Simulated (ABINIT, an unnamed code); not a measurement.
# Quasiparticle gap of Li2HN (R3m) in ABINIT, part 3 of 3

How does a plane-wave GW calculation on Li2HN (R3m) run from the first input to the gap?

ABINIT 10.8.3.22 (patched build); PBEsol and many-body steps on it, plane waves. Known limits of the many-body steps: not at the basis limit; coarse k mesh.

So far. Step 4 (Empty states on the mesh, 4×4×4 mesh, 91 bands): On this mesh the gap is 2.408 eV. Step 5 (Screening, 4×4×4 mesh, 83 bands, screening to 176.9 eV): Local fields lower ε∞ by 13 %. On a Γ-centred mesh this coarse the value itself is usually too large, while a short band sum pulls it down.

## Step 6: Self-energy, 4×4×4 mesh, 83 bands, screening to 176.9 eV

The self-energy is evaluated for the states that the input lists, and the levels follow from it, in one-shot runs by the linearised quasiparticle equation.

This step: G0W0 on PBEsol, plane waves, norm-conserving pseudopotentials.

Contents of run.abi:

```
acell 3*1.0 Angstrom
rprim 
  1.801550854310 1.040125870694 3.032341226900
  -1.801550854310 1.040125870694 3.032341226900
  0.000000000000 -2.080251741389 3.032341226900
ntypat 3
znucl 3 1 7
natom 4
typat 1 1 2 3
xred 
  0.282210000000 0.282210000000 0.282210000000
  0.747246000000 0.747246000000 0.747246000000
  0.088517000000 0.088517000000 0.088517000000
  0.975026000000 0.975026000000 0.975026000000
pp_dirpath "pseudos"
pseudos "Li.upf, H.upf, N.upf"
ecut 36
ngkpt 4 4 4
nshiftk 1
shiftk 0 0 0
kptopt 1
chksymbreak 0
istwfk *1
occopt 1
irdwfk 1
optdriver 4
nband 83
gwcalctyp 0
ecutsigx 36
symsigma 1
nkptgw 1
kptgw 
  0.0000000000 0.0000000000 0.0000000000
bdgw 
  5 8
ecuteps 6.5
irdscr 1
ppmodel 1
indata_prefix "in"
outdata_prefix "out"
tmpdata_prefix "tmp"
```

The run is started by

```sh
> abinit run.abi > log
```

Numbers of over 12 decimals in the logs are rounded to 6 here.

The log of the run:

```text
.Version 10.8.3.22 of ABINIT. v10.8.2 released Aug 2026.

 Symmetries : space group R3 m (#160); Bravais hR (rhombohedral)
[... echo of the input left out ...]
== DATASET  1 ==================================================================
-   mpi_nproc: 1, omp_nthreads: -1 (-1 if OMP is not activated)

--- !DatasetInfo
iteration_state: {dtset: 1, }
dimensions: {natom: 4, nkpt: 13, mband: 83, nsppol: 1, nspinor: 1, nspden: 1, mpw: 2393, }
cutoff_energies: {ecut:  36.0, pawecutdg:  -1.0, }
electrons: {nelect:   1.20000000E+01, charge:   0.00000000E+00, occopt:   1.00000000E+00, tsmear:   1.00000000E-02, }

 SIGMA: Calculation of the GW corrections

 Based on a program developped by R.W. Godby, V. Olevano, G. Onida, and L. Reining.
 Incorporated in ABINIT by V. Olevano, G.-M. Rignanese, and M. Torrent.
.Using double precision arithmetic ; gwpc =  8

[... cell and pseudopotentials left out ...]
--------------------------------------------------------------------------------

 ==== K-mesh for the wavefunctions ====
 Number of points in the irreducible wedge :    13
[... list of points left out ...]
 Together with  6 symmetry operations and time-reversal symmetry
 yields    64 points in the full Brillouin Zone.

 ==== Q-mesh for screening function ====
 Number of points in the irreducible wedge :    13
[... list of points left out ...]
 Together with  6 symmetry operations and time-reversal symmetry
 yields    64 points in the full Brillouin Zone.

 vcoul_init : cutoff-mode = AUXILIARY_FUNCTION
 q-points for optical limit:   1
     1)      0.000010    0.000020    0.000030
 setmesh: FFT mesh size selected  =    40x   40x   40
          total number of points  =        64000

 Number of electrons calculated from density =   12.0000; Expected =   12.0000
 average of density, n =  0.052158
 r_s =    1.6603
 omega_plasma =   22.0301 [eV]

 === KS Band Gaps ===
  >>>> For spin  1
   Minimum direct gap =   2.4084 [eV], located at k-point      :   0.0000  0.0000  0.0000
   Fundamental gap    =   2.4084 [eV], Top of valence bands at :   0.0000  0.0000  0.0000
                                       Bottom of conduction at :   0.0000  0.0000  0.0000
 SIGMA fundamental parameters:
 PLASMON POLE MODEL  1
 number of plane-waves for SigmaX                 2373
 number of plane-waves for SigmaC and W            169
 number of plane-waves for wavefunctions          2373
 number of bands                                    83
 number of independent spin polarizations            1
 number of spinorial components                      1
 number of k-points in IBZ                          13
 number of q-points in IBZ                          13
 number of symmetry operations                       6
 number of k-points in BZ                           64
 number of q-points in BZ                           64
 number of frequencies for dSigma/dE                 9
 frequency step for dSigma/dE [eV]                0.25
 number of omega for Sigma on real axis              0
 max omega for Sigma on real axis  [eV]           0.00
 zcut for avoiding poles [eV]                     0.10

 EPSILON^-1 parameters (SCR file):
 dimension of the eps^-1 matrix on file            169
 dimension of the eps^-1 matrix used               169
 number of plane-waves for wavefunctions          2373
 number of bands                                    83
 number of q-points in IBZ                          13
 number of frequencies                               2
 number of real frequencies                          1
 number of imag frequencies                          1

 matrix elements of self-energy operator (all in [eV])

 Perturbative Calculation

--- !SelfEnergy_ee
iteration_state: {dtset: 1, }
kpoint     : [   0.000,    0.000,    0.000, ]
spin       : 1
KS_gap     :    2.408
QP_gap     :    4.079
Delta_QP_KS:    1.671
data: !SigmaeeData |
     Band     E0 <VxcDFT>   SigX SigC(E0)      Z dSigC/dE  Sig(E)    E-E0       E
        5   1.344 -15.942 -19.982   2.942   0.767  -0.304 -16.784  -0.842   0.502
        6   1.344 -15.942 -19.982   2.942   0.767  -0.304 -16.784  -0.842   0.502
        7   3.753 -10.253  -5.816  -3.422   0.817  -0.224  -9.424   0.829   4.581
        8   8.129  -9.332  -4.079  -3.957   0.822  -0.217  -8.267   1.065   9.193

== END DATASET(S) ==============================================================
================================================================================

 -outvars: echo values of variables after computation  --------
           etotal      0.0000000000E+00
            nband          83
             nkpt          13
          spgroup         160
 [... the other variables as echoed above ...]

 Calculation completed.
```

This step gave:

| Item | Value |
| --- | --- |
| G0W0 gap on the points computed | 4.079 eV |
| starting gap on the mesh | 2.408 eV |
| k of the valence top | 0, 0, 0 |
| k of the conduction bottom | 0, 0, 0 |
| Z at the valence top | 0.767 |
| Z at the conduction bottom | 0.817 |
| least direct G0W0 gap on the computed points | 4.079 eV |

The gap on the mesh goes from 2.41 eV to 4.08 eV, a correction of +1.67 eV.

Limits: finite bands, cutoff and mesh; coarse k mesh. v1 is the top filled band, c1 the lowest empty one. The levels before and after the correction (eV, zero at the valence-band top of each column):

```csv
,conduction bottom,valence top
Kohn-Sham,2.41,0.00
G0W0,4.08,0.00
```

```csv
,level,energy (eV)
Kohn-Sham,Γ v2-v1,0.000
Kohn-Sham,Γ c1,2.408
Kohn-Sham,Γ c2,6.784
G0W0,Γ v2-v1,0.000
G0W0,Γ c1,4.079
G0W0,Γ c2,8.691
```

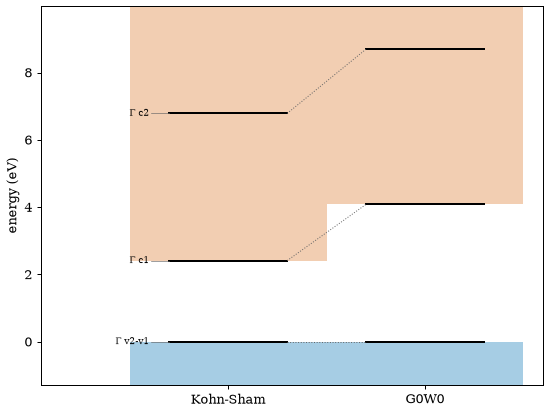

Levels before and after the correction. Shaded: valence and conduction bands.

## Step 8: Summary of results

```yaml
pbesol_gap: 2.41 eV, direct
g0w0_gap_on_the_mesh: 4.08 eV
gw_settings: 4×4×4 mesh, 83 bands, screening to 176.9 eV, Godby-Needs plasmon pole
known_limits: not at the basis limit; coarse k mesh
```

G0W0 moves the gap on the mesh from 2.41 eV to 4.08 eV (+1.67 eV), with Z of 0.77 and 0.82 at the edges. Local fields lower the RPA ε∞ on this mesh from 4.16 to 3.63; a Γ-centred mesh this coarse tends to raise both, most where the direct gap is narrow, while a short band sum lowers them. Only 1 of the mesh's irreducible points was corrected, so a valley elsewhere could overtake. Bands and cutoff are finite, so the gap is not at the basis limit. The miss can reach some tenths of an eV and take either sign; the mesh is an error of its own. In the G0W0 run levels were corrected at 1 k point alone, so a gap called «on the mesh» is the least over those, and an edge elsewhere would be missed. The 4×4×4 mesh is coarse for this cell, which bears on the long-range parts of exchange and screening.

[Paths, hosts, dates, memory and timing lines, banners, echoed tables and standing remarks are left out of the program output.]

[Logs are printed without paths, hosts, clocks, repeated set-up lines and the standing remarks that a program may print on its own settings, such as how far it seeks lower states.]

[Runs of the session that timed out or met a known fault of the program may be left out.]

[Hosts, paths, dates, database ids (printed as entryN), source tags and the programs' standing remarks are cut or masked in the printed files.]

[G0W0 gaps are taken among the corrected bands and points alone; a level outside them can change the order at an edge.]

[Where the unnamed code stands beside ABINIT at settings called matched, ABINIT's density can come from a denser mesh and the files from another edition; pairs whose starting gaps differed by over 0.03 eV were left out, so agreement reads better than it is.]
